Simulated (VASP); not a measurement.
# Lattice of TePt across functionals and dispersion corrections

How close do the usual functionals, with and without dispersion, come to the cell of TePt? The levels: PBEsol, LDA, PBE, r2SCAN and PBEsol + D3(BJ). LASPH is on for some levels and off for others; the table marks which. The start is a cell from a database of measured crystal structures.

Calculated with VASP 6.6.1; PBEsol; plane waves and PAW (Te, Pt), in the first sound run; inputs show where later runs differ.

Experimental background.

“Electronic and topological properties of the van der Waals layered superconductor PtTe” (2022, arxiv:2203.06655) reports for PtTe, ZrCl-type rhombohedral, by single crystal x-ray diffraction (flux-grown crystal, 200 K): lattice constant a (a, hexagonal setting) 3.9612 ± 0.0004 Å; lattice constant c (c, hexagonal setting) 19.815 ± 0.002 Å.

The database entry behind the starting cell differs from later determinations by our own check (c about 0.8 % long), so it need not match the best structure at ambient conditions.

### Step 1. The structure

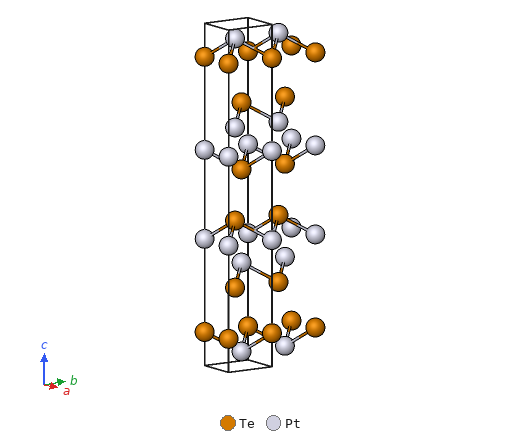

Start, viewed slightly off an axis; tellurium orange, platinum light grey. 1×2×1 cells are drawn. This picture shows the conventional cell, with its axes. Bonds to atoms that aren't drawn are left out. Some periodic images of atoms are drawn too.

Coordinates:

```cif
data_structure
_symmetry_space_group_name_H-M 'P 1'
_symmetry_Int_Tables_number 1
_cell_length_a 7.0421
_cell_length_b 7.0421
_cell_length_c 7.0421
_cell_angle_alpha 32.685
_cell_angle_beta 32.685
_cell_angle_gamma 32.685
_cell_volume 90.58
loop_
_atom_site_label
_atom_site_type_symbol
_atom_site_fract_x
_atom_site_fract_y
_atom_site_fract_z
_atom_site_occupancy
Te1 Te 0.09800 0.09800 0.09800 1
Te2 Te 0.90200 0.90200 0.90200 1
Pt3 Pt 0.37000 0.37000 0.37000 1
Pt4 Pt 0.63000 0.63000 0.63000 1
```

### Step 2. Relaxation with PBEsol

Properties are meant for the cell that this level of theory prefers, so cell and atoms are relaxed first (ISIF = 3) until forces and stress are small; EDIFFG sets the threshold. PBEsol restores the gradient expansion of exchange and is tuned for the cells of solids.

File INCAR:

```
SYSTEM = TePt
PREC = Accurate
ENCUT = 520
EDIFF = 1E-06
NELM = 100
ISMEAR = -1
SIGMA = 0.05
LREAL = .FALSE.
ALGO = Normal
GGA = PS
NBANDS = 22
LORBIT = 11
LWAVE = .FALSE.
LCHARG = .FALSE.
KPAR = 2
IBRION = 2
NSW = 60
ISIF = 3
EDIFFG = -0.01
```

File POSCAR:

```
TePt
1.0
    1.9815000000      1.1440195584      6.6600000000
   -1.9815000000      1.1440195584      6.6600000000
    0.0000000000     -2.2880391168      6.6600000000
Te Pt
2 2
Direct
    0.0980000000      0.0980000000      0.0980000000
    0.9020000000      0.9020000000      0.9020000000
    0.3700000000      0.3700000000      0.3700000000
    0.6300000000      0.6300000000      0.6300000000
```

File KPOINTS:

```
Automatic mesh
0
Gamma
8 8 8
0 0 0
```

Potentials, in the order of the species: Te and Pt (PBE family, release 64).

Started as:

```sh
> mpirun -np 2 vasp_std
```

Log:

```text
[banner, memory and clock lines left out]
running    2 mpi-ranks, on    1 nodes
 distrk:  each k-point on    1 cores,    2 groups
 distr:  one band on    1 cores,    1 groups

 POSCAR found type information on POSCAR TePt
 POSCAR found :  2 types and       4 ions
|                                                                             |
|               ----> ADVICE to this user running VASP <----                  |
|                                                                             |
|     You enforced a specific xc type in the INCAR file but a different       |
|     [... a line on the potential file left out ...]
|     I HOPE YOU KNOW WHAT YOU ARE DOING!                                     |
|                                                                             |

 LDA part: xc-table for (Slater+PW92), standard interpolation
 POSCAR, INCAR and KPOINTS ok, starting setup
 FFT: planning ... GRIDC
 FFT: planning ... GRID_SOFT
 FFT: planning ... GRID
 WAVECAR not read
 entering main loop
       N       E                     dE             d eps       ncg     rms          rms(c)
DAV:   1     0.166444606688E+03    0.16644E+03   -0.14098E+04  2860   0.129E+03
DAV:   2    -0.156311403049E+02   -0.18208E+03   -0.16922E+03  3472   0.240E+02
DAV:   3    -0.230197508269E+02   -0.73886E+01   -0.72458E+01  3462   0.480E+01
DAV:   4    -0.231247360909E+02   -0.10499E+00   -0.10489E+00  3546   0.629E+00
DAV:   5    -0.231263932804E+02   -0.16572E-02   -0.16569E-02  3510   0.748E-01    0.164E+01
DAV:   6    -0.225188143300E+02    0.60758E+00   -0.19910E+00  3148   0.116E+01    0.929E+00
DAV:   7    -0.223976590859E+02    0.12116E+00   -0.39889E-01  2956   0.562E+00    0.315E+00
DAV:   8    -0.223542625809E+02    0.43397E-01   -0.12792E-01  3148   0.302E+00    0.111E+00
DAV:   9    -0.223535974666E+02    0.66511E-03   -0.13046E-02  3360   0.717E-01    0.434E-01
DAV:  10    -0.223530573519E+02    0.54011E-03   -0.31949E-03  3244   0.389E-01    0.104E-01
DAV:  11    -0.223530241498E+02    0.33202E-04   -0.17064E-04  3330   0.813E-02    0.520E-02
DAV:  12    -0.223530234403E+02    0.70949E-06   -0.16767E-05  3402   0.289E-02    0.409E-02
DAV:  13    -0.223530220508E+02    0.13895E-05   -0.35798E-06  2942   0.149E-02    0.131E-02
DAV:  14    -0.223530216208E+02    0.42991E-06   -0.11208E-06  1784   0.698E-03
   1 F= -.22353022E+02 E0= -.22344445E+02  d E =-.223530E+02
 curvature:   0.00 expect dE= 0.000E+00 dE for cont linesearch  0.000E+00
 trial: gam= 0.00000 g(F)=  0.109E-02 g(S)=  0.280E-02 ort = 0.000E+00 (trialstep = 0.100E+01)
 search vector abs. value=  0.389E-02
 bond charge predicted
       N       E                     dE             d eps       ncg     rms          rms(c)
DAV:   1    -0.223797807246E+02   -0.26759E-01   -0.68941E-01  2926   0.583E+00    0.105E+00
DAV:   2    -0.223577302497E+02    0.22050E-01   -0.10919E-01  2956   0.298E+00    0.586E-01
DAV:   3    -0.223544143296E+02    0.33159E-02   -0.76144E-03  3004   0.792E-01    0.215E-01
DAV:   4    -0.223539268562E+02    0.48747E-03   -0.21725E-03  3144   0.211E-01    0.998E-02
DAV:   5    -0.223538321079E+02    0.94748E-04   -0.33412E-04  3238   0.121E-01    0.110E-01
DAV:   6    -0.223538487523E+02   -0.16644E-04   -0.77232E-05  3252   0.493E-02    0.499E-02
DAV:   7    -0.223538429111E+02    0.58412E-05   -0.10718E-05  3022   0.263E-02    0.329E-02
DAV:   8    -0.223538430068E+02   -0.95676E-07   -0.20558E-06  2342   0.765E-03
   2 F= -.22353843E+02 E0= -.22345364E+02  d E =-.821386E-03
[... from here on, the cycles between the ionic steps are left out ...]
   3 F= -.22354272E+02 E0= -.22345758E+02  d E =-.125020E-02
   4 F= -.22355365E+02 E0= -.22346868E+02  d E =-.109289E-02
   5 F= -.22355375E+02 E0= -.22346884E+02  d E =-.110345E-02
   6 F= -.22355726E+02 E0= -.22347268E+02  d E =-.350722E-03
   7 F= -.22355980E+02 E0= -.22347567E+02  d E =-.605222E-03
   8 F= -.22355710E+02 E0= -.22347390E+02  d E =-.334644E-03
   9 F= -.22356020E+02 E0= -.22347633E+02  d E =-.644829E-03
  10 F= -.22355868E+02 E0= -.22347528E+02  d E =0.151965E-03
  11 F= -.22356102E+02 E0= -.22347733E+02  d E =-.822447E-04
  12 F= -.22356100E+02 E0= -.22347727E+02  d E =-.803860E-04
  13 F= -.22356147E+02 E0= -.22347762E+02  d E =-.467754E-04
 trial-energy change:   -0.000047  1 .order   -0.000047   -0.000059   -0.000035
 step:   2.8181(harm=  2.8181)  dis= 0.00318  next Energy=   -22.356174 (dE=-0.736E-04)
 bond charge predicted
       N       E                     dE             d eps       ncg     rms          rms(c)
DAV:   1    -0.223562357179E+02   -0.87797E-04   -0.50351E-03  2902   0.452E-01    0.464E-02
DAV:   2    -0.223561798242E+02    0.55894E-04   -0.23094E-04  3322   0.105E-01    0.206E-02
DAV:   3    -0.223561693144E+02    0.10510E-04   -0.18830E-05  3270   0.297E-02    0.116E-02
DAV:   4    -0.223561678383E+02    0.14761E-05   -0.77389E-06  3130   0.181E-02    0.101E-02
DAV:   5    -0.223561678080E+02    0.30334E-07   -0.32380E-07  1574   0.359E-03
  14 F= -.22356168E+02 E0= -.22347765E+02  d E =-.673202E-04
 curvature:  -1.72 expect dE=-0.183E-04 dE for cont linesearch -0.798E-06
 trial: gam= 0.00000 g(F)=  0.103E-04 g(S)=  0.337E-06 ort =-0.544E-05 (trialstep = 0.146E+01)
 search vector abs. value=  0.107E-04
 reached required accuracy - stopping structural energy minimisation
```

The job ended after 9.7 min (2 MPI ranks of Intel Xeon 6975P-C (Granite Rapids), shared host; peak memory 1 GiB; 19 min of CPU time).

The logs omit lines about the potential files and the build; timing stands in the text.

From OUTCAR (step 2):

```text
ion  position               nearest neighbor table
   1  0.098  0.098  0.098-   3 2.60   3 2.60   3 2.60   4 3.53   4 3.53   4 3.53   2 3.57   2 3.57
                             2 3.57
   2  0.902  0.902  0.902-   4 2.60   4 2.60   4 2.60   3 3.53   3 3.53   3 3.53   1 3.57   1 3.57
                             1 3.57
   3  0.370  0.370  0.370-   1 2.60   1 2.60   1 2.60   4 2.72   4 2.72   4 2.72   2 3.53   2 3.53
                             2 3.53
   4  0.630  0.630  0.630-   2 2.60   2 2.60   2 2.60   3 2.72   3 2.72   3 2.72   1 3.53   1 3.53
                             1 3.53

  LATTYP: Found a trigonal (rhomboedric) cell.
 ALAT       =     7.0420680911
 COS(alpha) =     0.8416501308

 Subroutine GETGRP returns: Found 12 space group operations
 (whereof 12 operations were pure point group operations)

The static configuration has the point symmetry D_3d.

 Found     65 irreducible k-points:

   k-points           NKPTS =     65   k-points in BZ     NKDIM =     65   number of bands    NBANDS=     22

   dimension x,y,z NGX =    54 NGY =   54 NGZ =   54
   dimension x,y,z NGXF=   108 NGYF=  108 NGZF=  108

   ENCUT  =  520.0 eV  38.22 Ry    6.18 a.u.  13.09 13.09 13.09*2*pi/ulx,y,z

   NELECT =      32.0000    total number of electrons

 k-points in reciprocal lattice and weights: Automatic mesh
   0.00000000  0.00000000  0.00000000       0.002
   0.12500000  0.00000000 -0.00000000       0.012
   0.25000000  0.00000000 -0.00000000       0.012
   0.37500000  0.00000000  0.00000000       0.012
   0.50000000  0.00000000 -0.00000000       0.006
   0.12500000  0.12500000 -0.00000000       0.012
   0.25000000  0.12500000  0.00000000       0.023
   0.37500000  0.12500000 -0.00000000       0.023
   0.50000000  0.12500000 -0.00000000       0.023
[...]
-0.37500000  0.50000000  0.37500000       0.012
   0.50000000  0.50000000  0.50000000       0.002

 average (electrostatic) potential at core
       1 -86.3474       2 -86.3474       3 -65.3924       4 -65.3924

 E-fermi :   8.4424

 k-point     1 :       0.0000    0.0000    0.0000
  band No.  band energies     occupation
    ...
      9       5.3883      2.00000
     10       5.3883      2.00000
     11       6.5236      2.00000
     12       6.5236      2.00000
     13       6.7266      2.00000
     14       9.0449      0.00001
     15       9.0449      0.00001
     16       9.3566      0.00000
     17       9.6811      0.00000
     18      11.3099      0.00000
    ...

 k-point     2 :       0.1250    0.0000   -0.0000
  band No.  band energies     occupation
    ...
     10       5.1545      2.00000
     11       6.4883      2.00000
     12       6.5315      2.00000
     13       6.7865      2.00000
     14       7.8164      1.99999
     15       8.9708      0.00005
     16       9.5722      0.00000
     17      10.1753      0.00000
     18      10.7117      0.00000
     19      10.8808      0.00000
    ...

 k-point     3 :       0.2500    0.0000   -0.0000
  band No.  band energies     occupation
    ...
     11       6.1906      2.00000
     12       6.3504      2.00000
     13       6.6049      2.00000
     14       6.7966      2.00000
     15       7.8918      1.99997
     16       8.7370      0.00551
     17       9.7243      0.00000
     18      10.0944      0.00000
     19      11.7332      0.00000
     20      12.8203      0.00000
    ...

  Total       -0.0025802     -0.0025802     -0.0038245      0.0000000      0.0000000      0.0000000
  in kB       -0.0461424     -0.0461424     -0.0683949      0.0000000      0.0000000      0.0000000
  external PRESSURE =      -0.0535599 kB  Pullay stress =       0.0000000 kB

  energy-cutoff  :      520.00
  volume of cell :       89.59
      direct lattice vectors                 reciprocal lattice vectors
     1.981147111  1.143815818  6.589325725     0.252379037  0.145711105  0.050586865
    -1.981147111  1.143815818  6.589325725    -0.252379037  0.145711105  0.050586865
    -0.000000000 -2.287631635  6.589325725     0.000000000 -0.291422210  0.050586865

 POSITION                                       TOTAL-FORCE (eV/Angst)
 -----------------------------------------------------------------------------------
     -0.00000      0.00000      1.95428         0.000000     -0.000000     -0.002642
     -0.00000      0.00000     17.81370        -0.000000      0.000000      0.002642
     -0.00000      0.00000      7.31250        -0.000000      0.000000      0.009998
     -0.00000      0.00000     12.45548         0.000000      0.000000     -0.009998
 -----------------------------------------------------------------------------------
    total drift:                                0.000000     -0.000000      0.000000

  FREE ENERGIE OF THE ION-ELECTRON SYSTEM (eV)
  ---------------------------------------------------
  free  energy   TOTEN  =       -22.3561678080 eV

  energy  without entropy=      -22.3393631489  energy(sigma->0) =      -22.34776548

 reached required accuracy - stopping structural energy minimisation

 total charge
# of ion       s       p       d       tot
------------------------------------------
    1        1.392   1.843   0.091   3.326
    2        1.392   1.843   0.091   3.326
    3        0.684   0.594   8.140   9.418
    4        0.684   0.594   8.140   9.418
--------------------------------------------------
tot          4.152   4.875  16.461  25.488

[... 3 further parts left out ...]
```

The PAW data sets were made with PBE, which is usual practice but a small mismatch for other functionals. The run keeps the 12 symmetry operations of its start, so it cannot find a distortion of lower symmetry.

Relaxation path:

| step | energy less that of the first step (eV) | largest force (eV/Å) | pressure (GPa) | volume (Å³) |
| --- | --- | --- | --- | --- |
| 1 | 0.0000 | 0.0936 | -0.47 | 90.58 |
| 2 | -0.0008 | 0.1227 | 0.64 | 89.71 |
| 3 | -0.0013 | 0.0964 | 0.23 | 90.03 |
| 4 | -0.0023 | 0.0465 | -0.01 | 89.96 |
| 5 | -0.0024 | 0.0571 | -0.02 | 89.95 |
| 6 | -0.0027 | 0.0385 | -0.07 | 89.90 |
| 7 | -0.0030 | 0.0141 | -0.12 | 89.83 |
| 8 | -0.0027 | 0.0343 | -0.27 | 89.69 |
| 9 | -0.0030 | 0.0055 | -0.15 | 89.79 |
| 10 | -0.0028 | 0.0479 | 0.34 | 89.38 |
| 11 | -0.0031 | 0.0215 | 0.05 | 89.64 |
| 12 | -0.0031 | 0.0190 | 0.01 | 89.66 |
| 13 | -0.0031 | 0.0103 | -0.01 | 89.63 |
| 14 | -0.0031 | 0.0100 | -0.01 | 89.59 |

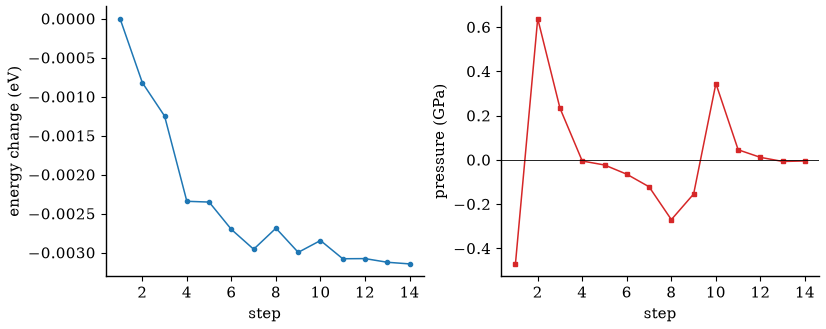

Energy and pressure along the relaxation.

| conventional cell, symmetrised | before | after | change |
| --- | --- | --- | --- |
| a (Å) | 3.963 | 3.962 | -0.0 % |
| b (Å) | 3.963 | 3.962 | -0.0 % |
| c (Å) | 19.980 | 19.768 | -1.1 % |
| volume (Å³/atom) | 22.65 | 22.40 | -1.1 % |

The atoms that moved most (Å, as changes of fractional coordinates times the final cell):

| atom | dx | dy | dz | length |
| --- | --- | --- | --- | --- |
| Te2 | 0.000 | 0.000 | -0.017 | 0.017 |
| Te1 | 0.000 | 0.000 | 0.017 | 0.017 |

Final coordinates:

```
Te Pt
1.0
     1.98115    1.14382    6.58933
    -1.98115    1.14382    6.58933
     0.00000   -2.28763    6.58933
Te Pt
2 2
Direct
  0.09886 0.09886 0.09886
  0.90114 0.90114 0.90114
  0.36992 0.36992 0.36992
  0.63008 0.63008 0.63008
```

This step gave:

| Quantity | Value |
| --- | --- |
| electrons | 32 |
| bands | 22 |
| irreducible k-points | 65 |
| symmetry operations | 12 |
| free energy (TOTEN) | -22.36 eV |
| energy at zero smearing | -22.35 eV |
| Fermi energy | 8.442 eV |
| pressure | -0.005356 GPa |
| metallic | yes |
| SCF cycles over all ionic steps | 89 |

It ends with a largest force of 0.010 eV/Å and a pressure of -0.01 GPa. The volume lies -1.1 % from that of the database's start, which holds the thermal and zero-point expansion of its experiment. The conventional cell has a = 3.962 and c = 19.768 Å.

(Part 1 of 3 ends here.)

[Lines on the potential files, build, host, timing and source positions are cut from VASP's logs without a mark.]

[Logs are printed without paths, hosts, clocks, repeated set-up lines and the standing remarks that a program may print on its own settings, such as how far it seeks lower states.]

[Hosts, paths, dates, database ids (printed as entryN), source tags and the programs' standing remarks are cut or masked in the printed files.]

[A measured line is paired with the nearest computed mode of its activity, which favours agreement.]

[In band tables of VASP the shares of atoms and orbitals are scaled to a sum of 1 inside the atoms' spheres.]
